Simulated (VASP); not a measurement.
# Band structure of SiO₂

SiO₂ in the tetragonal space group I4̄2d; a = 4.748 Å and c = 7.488 Å. These bands were computed with LDA in VASP (a plane-wave cutoff of 440 eV and 4 × 4 × 4 k-points). Dots are the computed points. Zero is the top of the valence band.

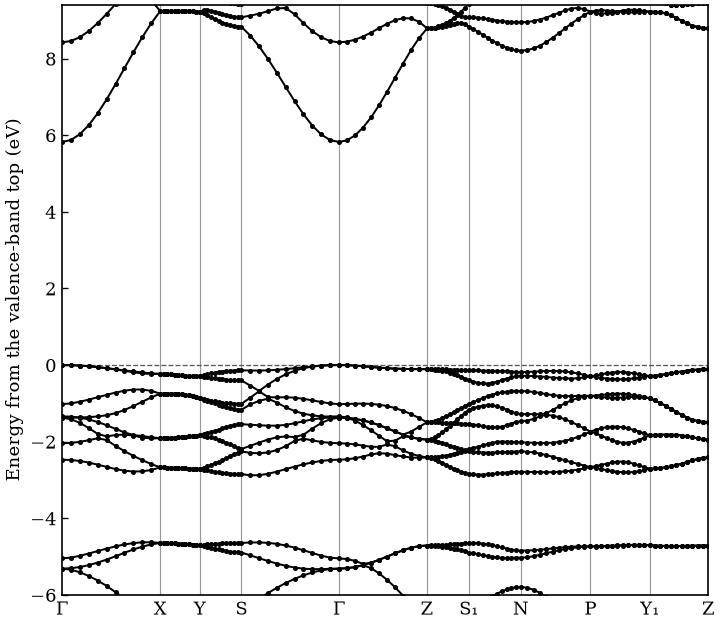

Both band edges lie at Γ on this path. The smallest gap on the path, 5.82 eV, is a vertical one to within 0.01 eV. The top valence bands (8 of them) reach down to −2.9 eV. LDA as a rule gives too small a gap, so the measured one is probably larger. This is not the usual form of SiO₂, which has the space group P3₁21.

Measured cost: 8.4 s on 16 MPI ranks of AMD EPYC 9R45 (Zen 5), shared host (VASP, SCF and bands, LDA, SiO2, 6 atoms, k-mesh 4×4×4, cutoff 440 eV).
